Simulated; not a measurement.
# 3 structures of Al2O3: ranking of polymorphs by energy from a Python script

Which structure of Al2O3 is lowest? A script is to give a ranking of polymorphs by energy; the system is 3 structures of Al2O3.

Program: an electronic-structure code through its Python package. Level of theory: DFT PBEsol, plane waves, PAW. These are calculated values, not measurements.

**1. Starting point**

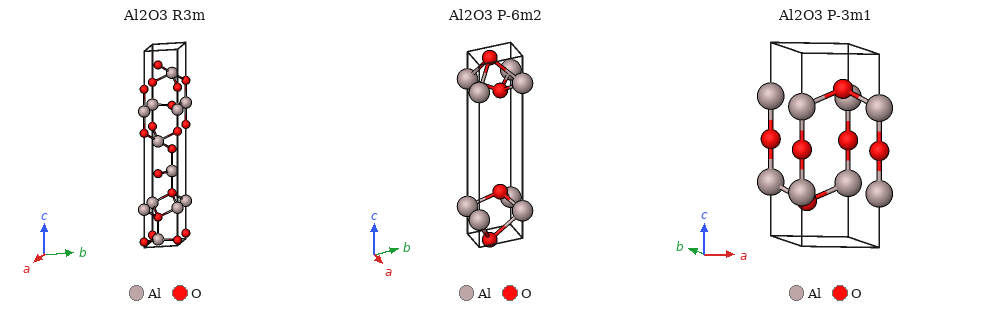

The starting structures, one conventional cell each, each at its own scale.

No structure file is read: the coordinates are typed or built in the script.

**2. The code**

polymorphs.py

```python
"""Polymorphs of Al2O3, at the given cells."""

import warnings

import dft
import numpy as np
import spglib

SETTINGS = {
    "functional": "PBEsol",
    "scf_tol": 1e-10,
    "cutoff": 520,
    "kspacing": 0.3,
    "occupations": "fixed",
}

PHASES = {
    "R3m": (
        [(1.50084325, 0.86651225, 5.76671378), (-1.50084325, 0.86651225, 5.76671378), (0.0, -1.73302451, 5.76671378)],
        [
            ("Al", (0.80706128, 0.80706128, 0.80706128)),
            ("Al", (0.30673961, 0.30673961, 0.30673961)),
            ("O", (0.97182741, 0.97182741, 0.97182741)),
            ("O", (0.41787587, 0.41787587, 0.41787587)),
            ("O", (0.19349481, 0.19349481, 0.19349481)),
        ],
    ),
    "P-6m2": (
        [(2.88432495, 0.0, 0.0), (-1.44216247, 2.49789868, 0.0), (0.0, 0.0, 9.33675446)],
        [
            ("Al", (0.0, 0.0, 0.14999233)),
            ("Al", (0.0, 0.0, 0.85000767)),
            ("O", (1 / 3, 2 / 3, 0.22231692)),
            ("O", (2 / 3, 1 / 3, 0.0)),
            ("O", (1 / 3, 2 / 3, 0.77768308)),
        ],
    ),
    "P-3m1": (
        [(3.01748254, 0.0, 0.0), (-1.50874127, 2.61321654, 0.0), (0.0, 0.0, 7.574636)],
        [
            ("Al", (0.0, 0.0, 0.277951)),
            ("Al", (0.0, 0.0, 0.722049)),
            ("O", (1 / 3, 2 / 3, 0.199454)),
            ("O", (2 / 3, 1 / 3, 0.800546)),
            ("O", (0.0, 0.0, 0.5)),
        ],
    ),
}


def build(vectors, sites):
    crystal = dft.Crystal(lattice=dft.Lattice.of(vectors))
    for symbol, position in sites:
        crystal = crystal.atom(symbol, position)
    return crystal


def ground_state(name, crystal):
    calc = (
        crystal.calculation()
        .functional(SETTINGS["functional"])
        .scf(tolerance=SETTINGS["scf_tol"])
        .basis(SETTINGS["cutoff"])
        .kpoints(spacing=SETTINGS["kspacing"])  # sampling of the Brillouin zone
        .occupations(SETTINGS["occupations"])
        .stress()
        .band_table()  # levels at the mesh points
    )
    return calc.run(threads=1)


def gap_ev(outcome):
    # nan where the run reports no band edges: a metal, overlapping bands, or a gap that is small against the smearing
    edges = outcome.report.get("band_edges_ev")
    return edges[1] - edges[0] if edges else float("nan")


def space_group(outcome):
    sites = outcome.report["lattice"]["sites"]
    kinds = sorted({site["symbol"] for site in sites})
    cell = (outcome.lattice.cell_ang, [site["position_frac"] for site in sites], [kinds.index(site["symbol"]) for site in sites])
    return spglib.get_spacegroup(cell, symprec=0.01)


def pressure_gpa(outcome):
    return float(np.trace(outcome.report["stress_gpa"]) / 3)

warnings.simplefilter("ignore", dft.DeckWarning)

phases = {name: build(*cell) for name, cell in PHASES.items()}

done = {name: ground_state(name, crystal) for name, crystal in phases.items()}

energy = {name: o.report["energy_sigma0_ev"] / len(o.lattice.sites) for name, o in done.items()}
lowest = min(energy.values())
rows = [(name, len(o.lattice.sites), 1000 * (energy[name] - lowest), gap_ev(o), space_group(o), pressure_gpa(o)) for name, o in done.items()]
rows.sort(key=lambda row: row[2])
print("     phase       atoms  dE (meV/atom)    gap (eV)  space group     P (GPa)")
for row in rows:
    print(f"{str(row[0]):>10}  {row[1]:10d}  {row[2]:13.1f}  {row[3]:10.2f}  {str(row[4]):>11}  {row[5]:10.2f}")
```

**3. Running it**

Started as:

```sh
> python polymorphs.py
```

Output:

```text
     phase       atoms  dE (meV/atom)    gap (eV)  space group     P (GPa)
       R3m           5            0.0        4.18    R3m (160)        2.55
     P-6m2           5          126.9        4.75  P-6m2 (187)       -2.92
     P-3m1           5          208.1        2.20  P-3m1 (164)       -3.70
```

Run time: 20 s. Hardware: 1 thread of Arm Neoverse V1, shared host; peak memory 0.44 GiB.

**4. Run by run**

The 3 runs, in the order started:

```
run  space group  energy from run 1 (meV/atom)  pressure (GPa)  gap on the mesh (eV)  SCF cycles  CPU time (s)
  1          R3m                          0.00            2.55                  4.18           9            10
  2        P-6m2                        126.86           -2.92                  4.75           9           4.7
  3        P-3m1                        208.11           -3.70                  2.20           9           3.7
```

**5. Summary of results**

```
        quantity           value
   runs compared               3
          lowest     run 1 (R3m)
next above it by  126.9 meV/atom
```

**Reading.** By space group at the end of each run: R3m (+0 meV an atom, 9.0 Å³), P-6m2 (+127 meV an atom, 13.5 Å³) and P-3m1 (+208 meV an atom, 11.9 Å³). Caveats:
- Along an axis with an odd division the mesh misses the point at one half; a gap read on a finite mesh is an upper bound on this functional's gap.
- Pressure is positive in compression.
- The ranking holds among these structures alone, at zero temperature; the ground state may be another structure. Differences under 10 to 15 meV an atom lie within the error of mesh and functional. Whether this is the phase that is stable at ambient conditions was not tested.
